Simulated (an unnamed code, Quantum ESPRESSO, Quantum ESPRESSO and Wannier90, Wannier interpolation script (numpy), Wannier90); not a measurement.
## PtAu: intrinsic spin Hall effect

Aim: the intrinsic spin Hall conductivity of PtAu and its change with filling.

Main program and level: Quantum ESPRESSO and Wannier90; PBE, plane waves, spinors with spin–orbit coupling; Wannier interpolation.

**1. Starting point**

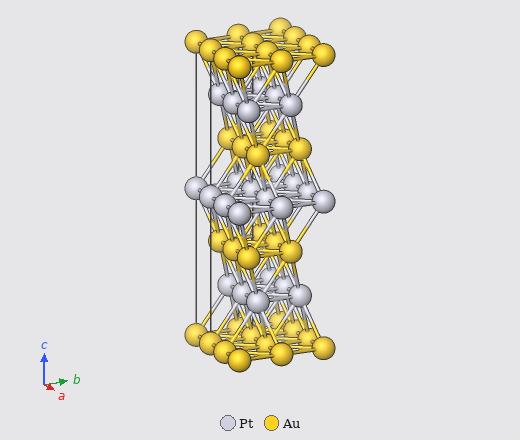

Start, viewed slightly off an axis; platinum light grey, gold yellow. 3×2×1 cells are drawn. This picture shows the conventional cell, with its axes. Some periodic images of atoms are drawn too.

The cell is taken from the Materials Project. The cell comes from a database of computed structures and need not be a phase that has been made.

**2. SCF on spinors**

A spin Hall current needs spin–orbit coupling here, so the states are spinors from the start. The run fixes the density and the energy scale for the windows of the Wannier step.

The input, scf.in:

```
&control
  calculation = 'scf', prefix = 'w', outdir = './tmp', pseudo_dir = './pseudo'
/
&system
  ibrav = 0, nat = 2, ntyp = 2
  ecutwfc = 71
  occupations = 'smearing', smearing = 'fd', degauss = 0.003675
  nbnd = 55
  noncolin = .true., lspinorb = .true.
/
&electrons
  conv_thr = 1e-09, mixing_beta = 0.4, mixing_mode = 'plain', electron_maxstep = 100
/
CELL_PARAMETERS angstrom
 1.40964781 0.81386054 4.75340572
 -1.40964781 0.81386054 4.75340572
 0.00000000 -1.62772109 4.75340572
ATOMIC_SPECIES
 Pt 1.0 Pt.upf
 Au 1.0 Au.upf
ATOMIC_POSITIONS crystal
 Pt 0.50000000 0.50000000 0.50000000
 Au 0.00000000 0.00000000 0.00000000
K_POINTS automatic
 9 9 9 0 0 0
```

Started as:

```
$ OMP_NUM_THREADS=1 mpirun -n 4 pw.x -nk 4 -in scf.in > scf.out
```

Log:

```text
[excerpt: banner, timings and solver notes left out]
Program PWSCF v.7.5 starts
     bravais-lattice index     =            0
     lattice parameter (alat)  =       9.4947  a.u.
     unit-cell volume          =     220.8073 (a.u.)^3
     number of atoms/cell      =            2
     number of atomic types    =            2
     number of electrons       =        37.00
     number of Kohn-Sham states=           55
     kinetic-energy cutoff     =      71.0000  Ry
     charge density cutoff     =     284.0000  Ry
     scf convergence threshold =      1.0E-09
     mixing beta               =       0.4000
     number of iterations used =            8  plain     mixing
     Exchange-correlation= PBE
                           (   1   4   3   4   0   0   0)
     Non magnetic calculation with spin-orbit
     celldm(1)=   9.494692  celldm(2)=   0.000000  celldm(3)=   0.000000
     celldm(4)=   0.000000  celldm(5)=   0.000000  celldm(6)=   0.000000
     crystal axes: (cart. coord. in units of alat)
               a(1) = (   0.280562   0.161982   0.946069 )
               a(2) = (  -0.280562   0.161982   0.946069 )
               a(3) = (   0.000000  -0.323965   0.946069 )
     reciprocal axes: (cart. coord. in units 2 pi/alat)
               b(1) = (  1.782138  1.028918  0.352335 )
               b(2) = ( -1.782138  1.028918  0.352335 )
               b(3) = (  0.000000 -2.057836  0.352335 )
     PseudoPot. # 1 for Pt read from file:
     ./pseudo/Pt.upf
     Pseudo is Norm-conserving + core correction, Zval = 18.0
     Generated using ONCVPSP code by D. R. Hamann
     PseudoPot. # 2 for Au read from file:
     ./pseudo/Au.upf
     Pseudo is Norm-conserving + core correction, Zval = 19.0
     Generated using ONCVPSP code by D. R. Hamann
     atomic species   valence    mass     pseudopotential
     Pt               18.00     1.00000     Pt( 1.00)
     Au               19.00     1.00000     Au( 1.00)
     12 Sym. Ops., with inversion, found
   Cartesian axes
     site n.     atom                  positions (alat units)
         1        Pt     tau(   1) = (   0.0000000  -0.0000000   1.4191036  )
         2        Au     tau(   2) = (   0.0000000   0.0000000   0.0000000  )
     number of k points=    85  Fermi-Dirac smearing, width (Ry)=  0.0037
                       cart. coord. in units 2pi/alat
        k(    1) = (   0.0000000   0.0000000   0.0000000), wk =   0.0013717
        k(    2) = (   0.0000000  -0.2286485   0.0391483), wk =   0.0082305
[... cut ...]
   -31.0277 -31.0277 -30.9630 -30.9630 -26.8810 -26.8810 -26.7984 -26.7984
    14.3844  14.3844  14.7614  14.7614  15.7841  15.7841  16.2690  16.2690
    16.9278  16.9278  17.7516  17.7516  18.1021  18.1021  18.4694  18.4694
    19.6018  19.6018  19.7315  19.7315  20.6764  20.6764  21.0680  21.0680
    32.7372  32.7372  33.1051  33.1051  35.2903  35.2903  36.8171  36.8171
    37.9190  37.9190  39.1620  39.1620  39.9351  39.9351  41.8098
          k =-0.0000 0.0000 0.4698 (  2238 PWs)   bands (ev):
   -83.8697 -83.8697 -76.5720 -76.5720 -47.5134 -47.5134 -41.8012 -41.8012
   -30.9983 -30.9983 -30.8998 -30.8998 -26.8002 -26.8002 -26.7579 -26.7579
    13.0357  13.0357  13.7924  13.7924  16.2067  16.2067  16.3626  16.3626
    17.4979  17.4979  17.5897  17.5897  17.6940  17.6940  18.4890  18.4890
    18.9315  18.9315  19.1276  19.1276  20.1573  20.1573  20.7451  20.7451
    31.8294  31.8294  33.8632  33.8632  37.1807  37.1807  37.4760  37.4760
    41.6024  41.6024  42.1113  42.1113  42.9921  42.9922  43.2756
          k =-0.0000 1.8292 0.1566 (  2221 PWs)   bands (ev):
   -83.8683 -83.8683 -76.5699 -76.5699 -47.5180 -47.5180 -41.8077 -41.8077
   -31.0033 -31.0033 -30.9210 -30.9210 -26.8100 -26.8100 -26.7823 -26.7823
    13.5284  13.5284  14.0923  14.0923  16.1452  16.1452  16.2260  16.2260
    17.1109  17.1109  17.6882  17.6882  17.7474  17.7474  18.6150  18.6150
    19.0092  19.0092  19.1842  19.1842  20.3337  20.3337  20.8246  20.8246
    32.7144  32.7144  33.4686  33.4686  37.1505  37.1505  37.8734  37.8734
    39.6519  39.6519  39.8950  39.8950  41.4619  41.4619  41.9827
     the Fermi energy is    21.4344 ev
!    total energy              =    -557.03572167 Ry
     estimated scf accuracy    <          4.3E-10 Ry
     smearing contrib. (-TS)   =      -0.00035948 Ry
     internal energy E=F+TS    =    -557.03536219 Ry
     The total energy is F=E-TS. E is the sum of the following terms:
     one-electron contribution =    -137.89158195 Ry
     hartree contribution      =      91.40995170 Ry
     xc contribution           =     -98.39175606 Ry
     ewald contribution        =    -412.16197587 Ry
     convergence has been achieved in   9 iterations
     XML data file, charge density, pseudopotentials, collected wavefunctions
     Called by init_run:
     Called by electrons:
     Called by c_bands:
     Called by *egterg:
     Called by h_psi:
                                        0.00s GPU  (     761 calls)
     General routines
     Parallel routines
=------------------------------------------------------------------------------=
   JOB DONE.
=------------------------------------------------------------------------------=
=------------------------------------------------------------------------------=
   JOB DONE.
=------------------------------------------------------------------------------=
```

It took 4.9 min on 4 MPI ranks of Arm Neoverse V1, shared host; 20 min of CPU time.

This step gave:

| Quantity | Value |
| --- | --- |
| Fermi energy | 21.43 eV |

The run, held to time reversal, converged; its Fermi energy lies at 21.43 eV on this program's zero.

**3. Reference path**

A path that lies mostly off the mesh serves as the test of the interpolation.

The input, bands.in:

```
&control
  calculation = 'bands', prefix = 'w', outdir = './tmp', pseudo_dir = './pseudo', verbosity = 'low'
/
&system
  ibrav = 0, nat = 2, ntyp = 2
  ecutwfc = 71
  occupations = 'smearing', smearing = 'fd', degauss = 0.003675
  nbnd = 55
  noncolin = .true., lspinorb = .true.
/
&electrons
  conv_thr = 1e-09, mixing_beta = 0.4, mixing_mode = 'plain', electron_maxstep = 100, diago_full_acc = .true.
/
CELL_PARAMETERS angstrom
 1.40964781 0.81386054 4.75340572
 -1.40964781 0.81386054 4.75340572
 0.00000000 -1.62772109 4.75340572
ATOMIC_SPECIES
 Pt 1.0 Pt.upf
 Au 1.0 Au.upf
ATOMIC_POSITIONS crystal
 Pt 0.50000000 0.50000000 0.50000000
 Au 0.00000000 0.00000000 0.00000000
K_POINTS crystal_b
6
 0.00000000 0.00000000 0.00000000 10
 0.50000000 0.50000000 0.50000000 10
 0.81378999 0.18621001 0.50000000 10
 0.50000000 -0.18621001 0.18621001 10
 0.50000000 0.00000000 -0.00000000 10
 0.00000000 0.00000000 0.00000000 10
```

Started as:

```
$ OMP_NUM_THREADS=1 mpirun -n 4 pw.x -nk 4 -in bands.in > bands.out
```

Log:

```text
[excerpt: banner, timings and solver notes left out]
[banner, memory and clock lines left out]
     bravais-lattice index     =            0
     lattice parameter (alat)  =       9.4947  a.u.
     unit-cell volume          =     220.8073 (a.u.)^3
     number of atoms/cell      =            2
     number of atomic types    =            2
     number of electrons       =        37.00
     number of Kohn-Sham states=           55
     kinetic-energy cutoff     =      71.0000  Ry
     charge density cutoff     =     284.0000  Ry
     Exchange-correlation= PBE
[...]
-83.8695 -83.8695 -76.5719 -76.5719 -47.5133 -47.5133 -41.8007 -41.8007
   -31.0008 -31.0008 -30.8996 -30.8996 -26.7945 -26.7945 -26.7571 -26.7571
    11.6677  11.6677  14.1745  14.1745  16.1222  16.1222  16.8038  16.8038
    17.4232  17.4232  17.4530  17.4530  18.0332  18.0332  19.2565  19.2565
    19.4237  19.4237  20.4981  20.4981  20.5434  20.5434  21.2468  21.2468
    25.5192  25.5192  35.8229  35.8229  36.0725  36.0725  39.0414  39.0414
    39.5362  39.5362  40.4390  40.4390  40.6628  40.6628  41.0374
     XML data file, pseudopotentials, collected wavefunctions
                                        0.00s GPU  (     592 calls)
                                        0.00s GPU  (     592 calls)
```

The job ended after 1.9 min (4 MPI ranks; 7.6 min of CPU time).

**4. States on the Wannier mesh**

This interface needs every point of a uniform mesh, without symmetry, and many empty states for the outer window.

The input, nscf.in:

```
&control
  calculation = 'nscf', prefix = 'w', outdir = './tmp', pseudo_dir = './pseudo', verbosity = 'low'
/
&system
  ibrav = 0, nat = 2, ntyp = 2
  ecutwfc = 71
  occupations = 'smearing', smearing = 'fd', degauss = 0.003675
  nbnd = 90
  noncolin = .true., lspinorb = .true.
  nosym = .true., noinv = .true.
/
&electrons
  conv_thr = 1e-09, mixing_beta = 0.4, mixing_mode = 'plain', electron_maxstep = 100, diago_full_acc = .true.
/
CELL_PARAMETERS angstrom
 1.40964781 0.81386054 4.75340572
 -1.40964781 0.81386054 4.75340572
 0.00000000 -1.62772109 4.75340572
ATOMIC_SPECIES
 Pt 1.0 Pt.upf
 Au 1.0 Au.upf
ATOMIC_POSITIONS crystal
 Pt 0.50000000 0.50000000 0.50000000
 Au 0.00000000 0.00000000 0.00000000
K_POINTS crystal
216
 0.0000000000 0.0000000000 0.0000000000 0.00462963
 0.0000000000 0.0000000000 0.1666666667 0.00462963
 0.0000000000 0.0000000000 0.3333333333 0.00462963
 ... (the rest of the uniform mesh)
```

Started as:

```
$ OMP_NUM_THREADS=1 mpirun -n 4 pw.x -nk 4 -in nscf.in > nscf.out
```

Log:

```text
[excerpt: banner, timings and solver notes left out]
[banner, memory and clock lines left out]
     bravais-lattice index     =            0
     lattice parameter (alat)  =       9.4947  a.u.
     unit-cell volume          =     220.8073 (a.u.)^3
     number of atoms/cell      =            2
     number of atomic types    =            2
     number of electrons       =        37.00
     number of Kohn-Sham states=           90
     kinetic-energy cutoff     =      71.0000  Ry
     charge density cutoff     =     284.0000  Ry
[...]
Dense  grid:    17917 G-vectors     FFT dimensions: (  54,  54,  54)
     The potential is recalculated from file :
     ./tmp/w.save/charge-density
     Starting wfcs are   40 randomized atomic wfcs +   50 random wfcs
     Band Structure Calculation
     End of band structure calculation
     Number of k-points >= 100: set verbosity='high' to print the bands.
     the Fermi energy is    21.2717 ev
     (compare with:    21.4344 eV, computed in scf)
     XML data file, pseudopotentials, collected wavefunctions
                                        0.00s GPU  (    2065 calls)
                                        0.00s GPU  (    2065 calls)
```

Run time: 16 min. Hardware: 4 MPI ranks.

**5. The interface to Wannier90**

Overlaps between neighbouring points give spreads and the position operator; the spin matrices serve the spin current.

The input, pw2wan.in:

```
&inputpp
  outdir = './tmp', prefix = 'w', seedname = 'w'
  write_mmn = .true., write_amn = .true., write_spn = .true., spn_formatted = .true.
/
```

Started as:

```
$ OMP_NUM_THREADS=1 mpirun -n 4 pw2wannier90.x -in pw2wan.in > pw2wannier90.out
```

Log:

```text
[excerpt: banner, timings and solver notes left out]
[banner, memory and clock lines left out]
     Reading nscf_save data
     ./tmp/w.save/
     IMPORTANT: XC functional enforced from input :
     Exchange-correlation= PBE
                           (   1   4   3   4   0   0   0)
     Any further DFT definition will be discarded
     Please, verify this is what you really want
     Reading collected, re-writing distributed wavefunctions
      Spin CASE ( non-collinear )
  Wannier mode is: standalone
  -----------------
  *** Reading nnkp
  -----------------
[...]
0.000000   -0.000000    1.419104  1  1  1    1.000000
[... cut ...]
  *** Compute  A projections
  Number of local k points =      216
  AMN calculated
  ---------------
  *** Compute  M
  ---------------
  Number of local k points =      216
  MMN calculated
  ------------------
  *** Compute  Spin
  ------------------
  Number of local k points =      216
  SPIN calculated
  *** Orbital terms are not computed
  *** SHC terms are not computed
  ----------------
  *** Write bands
  ----------------
  *** Plot info is not printed
  *** Parity info is not printed
  ------------
  *** Stop pp
  ------------
     Internal routines:
     Internal routines:
```

Wall time 2.2 min (4 MPI ranks); 8.8 min of CPU time.

**6. Wannier90**

The subspace is chosen for smoothness across the zone with the frozen states kept; with no localisation steps the functions are the projections of the trial orbitals on that subspace.

The input, w.win:

```
num_wann = 36
num_bands = 74
exclude_bands = 1-16
dis_win_max = 61.29
dis_froz_max = 24.43
dis_num_iter = 40
dis_conv_tol = 1e-7
dis_mix_ratio = 0.8
num_iter = 0
conv_tol = 1e-6
conv_window = 4
num_print_cycles = 50
guiding_centres = true
spinors = true
spn_formatted = true
write_u_matrices = true
begin projections
f=0.500000,0.500000,0.500000:s;p;d
f=0.000000,0.000000,0.000000:s;p;d
end projections
begin unit_cell_cart
ang
 1.40964781 0.81386054 4.75340572
 -1.40964781 0.81386054 4.75340572
 0.00000000 -1.62772109 4.75340572
end unit_cell_cart
begin atoms_frac
Pt 0.50000000 0.50000000 0.50000000
Au 0.00000000 0.00000000 0.00000000
end atoms_frac
mp_grid = 6 6 6
begin kpoints
 0.0000000000 0.0000000000 0.0000000000
 0.0000000000 0.0000000000 0.1666666667
 0.0000000000 0.0000000000 0.3333333333
 ... (the rest of the uniform mesh)
end kpoints
```

Started as:

```
$ OMP_NUM_THREADS=1 mpirun -n 4 wannier90.x w > wannier90.out
```

Log:

```text
[excerpt: banners, tables of k-points and intermediate centres left out]
                                    SYSTEM
                                    ------
                              Lattice Vectors (Ang)
                    a_1     1.409648   0.813861   4.753406
                    a_2    -1.409648   0.813861   4.753406
                    a_3     0.000000  -1.627721   4.753406
                   Unit Cell Volume:      32.72026  (Ang^3)
                        Reciprocal-Space Vectors (Ang^-1)
                    b_1     2.228637   1.286704   0.440609
                    b_2    -2.228637   1.286704   0.440609
                    b_3     0.000000  -2.573408   0.440609
 *----------------------------------------------------------------------------*
 |   Site       Fractional Coordinate          Cartesian Coordinate (Ang)     |
 +----------------------------------------------------------------------------+
 | pt   1   0.50000   0.50000   0.50000   |    0.00000  -0.00000   7.13011    |
 | au   1   0.00000   0.00000   0.00000   |    0.00000   0.00000   0.00000    |
 *----------------------------------------------------------------------------*
                                ------------
                                K-POINT GRID
[... cut ...]
  WF centre and spread   18  ( -0.000000,  0.000000,  7.130109 )     0.83003832
  WF centre and spread   19  ( -0.000000,  0.000000, -0.000000 )     1.83802580
  WF centre and spread   20  (  0.000000, -0.000000, -0.000000 )     1.83802580
  WF centre and spread   21  ( -0.000000, -0.000000,  0.000000 )     2.08492320
  WF centre and spread   22  ( -0.000000,  0.000000,  0.000000 )     2.08492320
  WF centre and spread   23  (  0.000000,  0.000000, -0.000000 )     2.04212056
  WF centre and spread   24  ( -0.000000,  0.000000, -0.000000 )     2.04212056
  WF centre and spread   25  ( -0.000000,  0.000000,  0.000000 )     2.04212472
  WF centre and spread   26  (  0.000000,  0.000000, -0.000000 )     2.04212472
  WF centre and spread   27  ( -0.000000,  0.000000, -0.000000 )     0.78135913
  WF centre and spread   28  ( -0.000000,  0.000000,  0.000000 )     0.78135913
  WF centre and spread   29  (  0.000000,  0.000000,  0.000000 )     0.79676746
  WF centre and spread   30  ( -0.000000,  0.000000, -0.000000 )     0.79676746
  WF centre and spread   31  ( -0.000000,  0.000000,  0.000000 )     0.79676748
  WF centre and spread   32  (  0.000000,  0.000000,  0.000000 )     0.79676748
  WF centre and spread   33  ( -0.000000, -0.000000, -0.000000 )     0.77936785
  WF centre and spread   34  (  0.000000,  0.000000, -0.000000 )     0.77936785
  WF centre and spread   35  (  0.000000, -0.000000,  0.000000 )     0.77936786
  WF centre and spread   36  (  0.000000, -0.000000, -0.000000 )     0.77936786
  Sum of centres and spreads ( -0.000000,  0.000000,128.341954 )    49.20429605
         Spreads (Ang^2)       Omega I      =    28.602034449
        ================       Omega D      =     0.001547892
                               Omega OD     =    20.600713348
    Final Spread (Ang^2)       Omega Total  =    49.204295688
 Writing checkpoint file w.chk... done
 *---------------------------------------------------------------------------*
 |                               PLOTTING                                    |
 *---------------------------------------------------------------------------*
 *===========================================================================*
 *===========================================================================*
 All done: wannier90 exiting
```

Hardware: 4 MPI ranks.

Wannier90's subspace iteration was stopped at its cap, which is common practice; the check of the interpolation is the first test of the model.

This step gave:

| Property | Result |
| --- | --- |
| gauge-invariant spread | 28.60 Å² |
| diagonal spread | 0.001548 Å² |
| off-diagonal spread | 20.60 Å² |
| total spread | 49.20 Å² |

(Continued in part 2 of 2.)

[Logs and program files are shortened in this print: banners, set-up blocks, solver, clock and traceback lines can be left out without a mark of their own.]

[Logs are printed without paths, hosts, clocks, repeated set-up lines and the standing remarks that a program may print on its own settings, such as how far it seeks lower states.]

[Hosts, paths, dates, database ids (printed as entryN), source tags and the programs' standing remarks are cut or masked in the printed files.]

[Where a cell is said to come from a database of computed structures, the database is the Materials Project.]

[Lattice constants of own cells that a recipe calls measured were typed without a cited source.]
